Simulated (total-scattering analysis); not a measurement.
# Neighbours and bond angles in liquid RbBr

Liquid RbBr at 1600 K, in a periodic box of 900 atoms; classical molecular dynamics, Lennard-Jones and Coulomb ion parameters for SPC/E (Joung and Cheatham, J. Phys. Chem. B 112, 9020 (2008)), full charges. The density is 1.83 g/cm³. All curves are averages over 8.4 ps. How it was made: 900 atoms placed at random at 2.89 g/cm³, melted at 1800 K for 8 ps, cooled at 200 K/ps. Whether it lies above its melting point isn't tested.

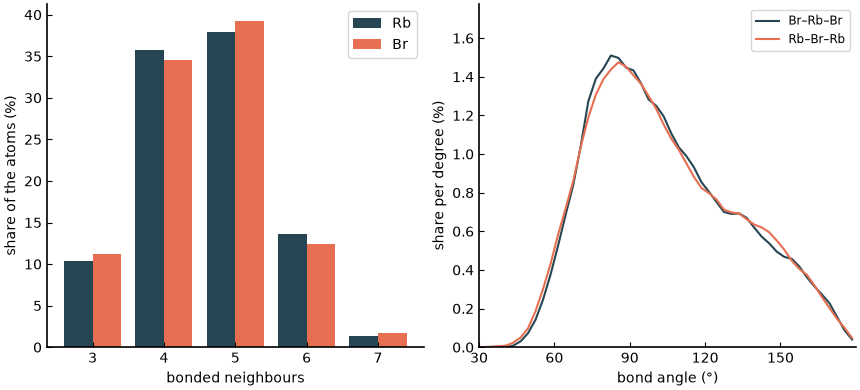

Two atoms count as bonded up to 5.18 Å for Rb–Br, the first minimum of their pair function; no other pairs are counted. Rb atoms have four or five neighbours about equally often (36 and 38 %; 4.57 on average). 39 % of the Br atoms have five neighbours (4.57 on average). The Br–Rb–Br angle spreads widely and is most common between 74° and 100°. The Rb–Br–Rb angle spreads widely and is most common between 74° and 100°.

Unless a measurement is named, the values are calculated.

Cost of the run (LAMMPS, dynamics of 13141 steps in all, RbBr, 900 atoms): 36 s of wall time on 1 thread of Arm Neoverse V2, shared host.
